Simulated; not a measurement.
# Na on the Mg site in MgF₂: how the atoms around it move

Na on the Mg site in MgF₂, a crystal with space group P4₂/mnm: charge state −1, in a supercell of 72 atoms. The atoms were relaxed with PBEsol.

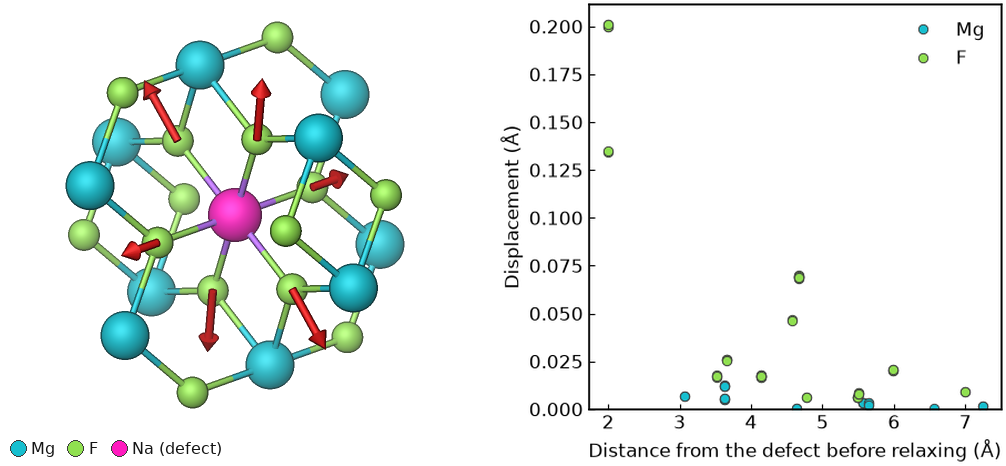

Left: the surroundings of the defect before relaxing, with arrows 7 times as long as the displacements. Right: how far each other atom moves.

The nearest neighbours of the Na atom are six F. Their distance from it grows from 2.00 to 2.17 Å on average. They don't all do so alike: afterwards they lie between 2.13 and 2.20 Å away. The largest displacement of another atom is 0.20 Å; beyond 4.6 Å, half the shortest distance between a defect and its periodic image, no atom moves by more than 0.07 Å.

Cost of the run (relaxation of atoms, PBEsol, NaMg23F48, 72 atoms, charge -1, k-mesh 1×1×1, cutoff 420 eV): 65 s of wall time on 4 threads of Arm Neoverse V1, shared host.
